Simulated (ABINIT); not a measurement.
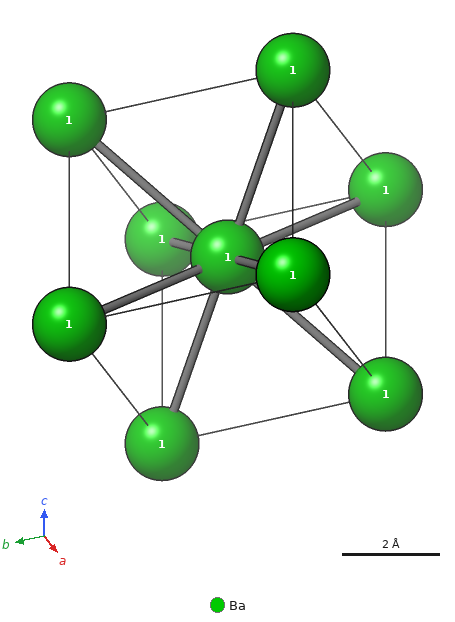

The structure as given in the input (ball-and-stick view of the cell 2 times as large as that of the calculation, set on its symmetry axes, seen at an oblique angle; atoms are numbered from 1 in the order of the input). An atom can appear more than once, as a periodic image.

Phonons q calculation, with input and output: Ba (part 1 of 2)

Ba (Im-3m, 1 atom in the cell), computed with Kohn-Sham DFT of a periodic cell, PBEsol, PseudoDojo NC SR PBEsol v0.4.1 standard, no spin polarisation (ABINIT 10.8.3).

The structure derives from an entry of the Crystallography Open Database.

The input
```
# Datasets
ndtset 3

# Pseudopotentials
pp_dirpath "./"
pseudos "Ba.upf"

# Structure
acell 4.3413853492 4.3413853492 4.3413853492 Angstrom
rprim
    -0.5773502692     0.5773502692     0.5773502692
     0.5773502692    -0.5773502692     0.5773502692
     0.5773502692     0.5773502692    -0.5773502692
ntypat 1
znucl 56
natom 1
typat 1
xred
            0.0            0.0            0.0

# Plane-wave basis
ecut 18.0

# k points
ngkpt 8 8 8
nshiftk 1
shiftk 0.0 0.0 0.0

# Exchange and correlation
ixc -116133

# Bands and occupations
nband 13
occopt 3
tsmear 0.2 eV

# SCF cycle
nstep 80

# Output
prteig 0
prtebands 0
prtwf 0
prtden 0
prtpot 0

# Dataset 1: ground state
kptopt1 1
tolvrs1 1.0e-15
prtwf1 1
tolwfr1 1.0e-14
nbdbuf1 4
nline1 6

# Dataset 2: atomic displacements at q = 0.25 0.25 0.25
rfphon2 1
rfatpol2 1 1
rfdir2 1 1 1
getwfk2 1
kptopt2 3
nqpt2 1
qpt2 1/4 1/4 1/4
tolvrs2 1.0e-8

# Dataset 3: atomic displacements at q = 0.0 0.0 0.5
rfphon3 1
rfatpol3 1 1
rfdir3 1 1 1
getwfk3 1
kptopt3 3
nqpt3 1
qpt3 0.0 0.0 1/2
tolvrs3 1.0e-8
```

Hardware: 1 thread of Intel Xeon (Granite Rapids), 32 GiB of memory available, shared host.

Run as:
```bash
abinit run.abi > log 2>&1
```

The program's output
```
.Version 10.8.3 of ABINIT
 DATASET    1 : space group Im -3 m (#229); Bravais cI (body-center cubic)
================================================================================
 Values of the parameters that define the memory need for DATASET  1.
     intxc =       0    ionmov =       0      iscf =       7    lmnmax =       6
     lnmax =       6     mgfft =      32  mpssoang =       3    mqgrid =    3001
     natom =       1  nloc_mem =       1    nspden =       1   nspinor =       1
    nsppol =       1      nsym =      48    n1xccc =    2501    ntypat =       1
    occopt =       3   xclevel =       2
       mpw =        1565          nfft =       32768          nkpt =          29
================================================================================
================================================================================

 DATASET    2 : space group Im -3 m (#229); Bravais cI (body-center cubic)
================================================================================
 Values of the parameters that define the memory need for DATASET  2 (RF).
     intxc =       0      iscf =       7    lmnmax =       6     lnmax =       6
     mgfft =      32  mpssoang =       3    mqgrid =    3001     natom =       1
  nloc_mem =       1    nspden =       1   nspinor =       1    nsppol =       1
      nsym =      48    n1xccc =    2501    ntypat =       1    occopt =       3
   xclevel =       2
      nfft =       32768          nkpt =         512
================================================================================
================================================================================

 DATASET    3 : space group Im -3 m (#229); Bravais cI (body-center cubic)
================================================================================
 Values of the parameters that define the memory need for DATASET  3 (RF).
     intxc =       0      iscf =       7    lmnmax =       6     lnmax =       6
     mgfft =      32  mpssoang =       3    mqgrid =    3001     natom =       1
  nloc_mem =       1    nspden =       1   nspinor =       1    nsppol =       1
      nsym =      48    n1xccc =    2501    ntypat =       1    occopt =       3
   xclevel =       2
      nfft =       32768          nkpt =         512
================================================================================
================================================================================

--------------------------------------------------------------------------------
------------- Echo of variables that govern the present computation ------------
--------------------------------------------------------------------------------
 -outvars: echo values of preprocessed input variables --------
            acell      8.2040293170E+00  8.2040293170E+00  8.2040293170E+00 Bohr
              amu      1.37327000E+02
             ecut      1.80000000E+01 Hartree
           getwfk1          0
           getwfk2          1
           getwfk3          1
                       outvar_i_n : Printing only first  50 k-points.
              ixc     -116133
           jdtset        1    2    3
                       outvar_i_n : Printing only first  50 k-points.
           kptopt1          1
           kptopt2          3
           kptopt3          3
         kptrlatt        8    0    0      0    8    0      0    0    8
          kptrlen      6.56322345E+01
            natom           1
            nband1         13
            nband2         13
            nband3         13
           nbdbuf1          4
           nbdbuf2          2
           nbdbuf3          2
           ndtset           3
            ngfft          32      32      32
             nkpt1         29
             nkpt2        512
             nkpt3        512
            nline1          6
            nline2          4
            nline3          4
             nqpt1          0
             nqpt2          1
             nqpt3          1
            nstep          80
             nsym          48
           ntypat           1
                       prtocc : prtvol=0, do not print more k-points.
                       prtocc : prtvol=0, do not print more k-points.
           occopt           3
        optdriver1          0
        optdriver2          1
        optdriver3          1
           prtden           0
        prtebands           0
           prteig           0
            prtwf1          1
            prtwf2          0
            prtwf3          0
              qpt1     0.00000000E+00  0.00000000E+00  0.00000000E+00
              qpt2     2.50000000E-01  2.50000000E-01  2.50000000E-01
              qpt3     0.00000000E+00  0.00000000E+00  5.00000000E-01
           rfphon1          0
           rfphon2          1
           rfphon3          1
            rprim     -5.7735026920E-01  5.7735026920E-01  5.7735026920E-01
                       5.7735026920E-01 -5.7735026920E-01  5.7735026920E-01
                       5.7735026920E-01  5.7735026920E-01 -5.7735026920E-01
          spgroup         229
           tolvrs1     1.00000000E-15
           tolvrs2     1.00000000E-08
           tolvrs3     1.00000000E-08
           tolwfr1     1.00000000E-14
           tolwfr2     0.00000000E+00
           tolwfr3     0.00000000E+00
           tsmear      7.34986444E-03 Hartree
            typat      1
                       outvars : Printing only first  50 k-points.
            znucl       56.00000

================================================================================

 chkinp: Checking input parameters for consistency, jdtset=   1.

 chkinp: Checking input parameters for consistency, jdtset=   2.

 chkinp: Checking input parameters for consistency, jdtset=   3.

================================================================================
== DATASET  1 ==================================================================

--- !DatasetInfo
iteration_state: {dtset: 1, }
dimensions: {natom: 1, nkpt: 29, mband: 13, nsppol: 1, nspinor: 1, nspden: 1, mpw: 1565, }
cutoff_energies: {ecut:  18.0, pawecutdg:  -1.0, }
electrons: {nelect:   1.00000000E+01, charge:   0.00000000E+00, occopt:   3.00000000E+00, tsmear:   7.34986444E-03, }
meta: {optdriver: 0, ionmov: 0, optcell: 0, iscf: 7, paral_kgb: 0, }
...

 Real(R)+Recip(G) space primitive vectors, cartesian coordinates (Bohr,Bohr^-1):
 R(1)= -4.7365985  4.7365985  4.7365985  G(1)=  0.0000000  0.1055610  0.1055610
 R(2)=  4.7365985 -4.7365985  4.7365985  G(2)=  0.1055610  0.0000000  0.1055610
 R(3)=  4.7365985  4.7365985 -4.7365985  G(3)=  0.1055610  0.1055610  0.0000000
 Unit cell volume ucvol=  4.2506928E+02 bohr^3
 Angles (23,13,12)=  1.09471221E+02  1.09471221E+02  1.09471221E+02 degrees

 getcut: wavevector=  0.0000  0.0000  0.0000  ngfft=  32  32  32
         ecut(hartree)=     18.000   => boxcut(ratio)=   2.04430

--- Pseudopotential description ------------------------------------------------
- pspini: atom type   1  psp file is ./Ba.upf
  56.00000  10.00000  180301                  znucl, zion, pspdat
12 -116133 2 -1 1936                          pspcod,pspxc,lmax,lloc,mmax
     nproj     2     2     2

   2.63741813E+02                                ecore*ucvol(ha*bohr**3)
--------------------------------------------------------------------------------

================================================================================

--- !BeginCycle
iteration_state: {dtset: 1, }
solver: {iscf: 7, nstep: 80, nline: 6, wfoptalg: 0, }
tolerances: {tolwfr: 1.00E-14, tolvrs: 1.00E-15, }
...

     iter   Etot(hartree)      deltaE(h)  residm     vres2
 ETOT  1  -28.089327850559    -2.809E+01 1.742E-02 3.167E-01
 ETOT  2  -28.096048938853    -6.721E-03 3.935E-08 5.167E-02
 ETOT  3  -28.096059060282    -1.012E-05 2.612E-07 3.997E-03
 ETOT  4  -28.096059651161    -5.909E-07 3.146E-08 9.791E-05
 ETOT  5  -28.096059670885    -1.972E-08 1.117E-09 1.470E-06
 ETOT  6  -28.096059671240    -3.545E-10 1.288E-11 5.225E-09
 ETOT  7  -28.096059671239     9.557E-13 1.726E-14 5.423E-10
 ETOT  8  -28.096059671240    -8.704E-13 9.995E-15 4.410E-11
 ETOT  9  -28.096059671239     4.476E-13 9.995E-15 8.370E-13
 ETOT 10  -28.096059671241    -1.425E-12 9.931E-15 3.441E-14
 ETOT 11  -28.096059671240     9.983E-13 9.783E-15 1.141E-16

 At SCF step   11  max residual=  9.78E-15 < tolwfr=  1.00E-14 AND vres2   =  1.14E-16 < tolvrs=  1.00E-15 =>converged.

 Cartesian components of stress tensor (hartree/bohr^3)
  sigma(1 1)=  2.47890682E-05  sigma(3 2)=  0.00000000E+00
  sigma(2 2)=  2.47890682E-05  sigma(3 1)=  0.00000000E+00
  sigma(3 3)=  2.47890682E-05  sigma(2 1)=  0.00000000E+00

--- !ResultsGS
iteration_state: {dtset: 1, }
comment   : Summary of ground state results
lattice_vectors:
- [ -4.7365985,   4.7365985,   4.7365985, ]
- [  4.7365985,  -4.7365985,   4.7365985, ]
- [  4.7365985,   4.7365985,  -4.7365985, ]
lattice_lengths: [   8.20403,    8.20403,    8.20403, ]
lattice_angles: [109.471, 109.471, 109.471, ] # degrees, (23, 13, 12)
lattice_volume:   4.2506928E+02
convergence: {deltae:  9.983E-13, res2:  1.141E-16, residm:  9.783E-15, diffor: null, }
etotal    :  -2.80960597E+01
entropy   :   0.00000000E+00
fermie    :   1.50545592E-01
cartesian_stress_tensor: # hartree/bohr^3
- [  2.47890682E-05,   0.00000000E+00,   0.00000000E+00, ]
- [  0.00000000E+00,   2.47890682E-05,   0.00000000E+00, ]
- [  0.00000000E+00,   0.00000000E+00,   2.47890682E-05, ]
pressure_GPa:  -7.2932E-01
xred      :
- [  0.0000E+00,   0.0000E+00,   0.0000E+00, Ba]
cartesian_forces: # hartree/bohr
- [ -0.00000000E+00,  -0.00000000E+00,  -0.00000000E+00, ]
force_length_stats: {min:   0.00000000E+00, max:   0.00000000E+00, mean:   0.00000000E+00, }
...

 Integrated electronic density in atomic spheres:
 ------------------------------------------------
 Atom  Sphere_radius  Integrated_density
    1        2.00000          5.28888619
================================================================================

 ----iterations are completed or convergence reached----

 Mean square residual over all n,k,spin=   50.635E-16; max=  97.830E-16
 reduced coordinates (array xred) for    1 atoms
       0.000000000000      0.000000000000      0.000000000000
 rms dE/dt=  0.0000E+00; max dE/dt=  0.0000E+00; dE/dt below (all hartree)
    1       0.000000000000      0.000000000000      0.000000000000

 cartesian coordinates (angstrom) at end:
    1      0.00000000000000     0.00000000000000     0.00000000000000

 cartesian forces (hartree/bohr) at end:
    1     -0.00000000000000    -0.00000000000000    -0.00000000000000
 frms,max,avg= 0.0000000E+00 0.0000000E+00   0.000E+00  0.000E+00  0.000E+00 h/b
```
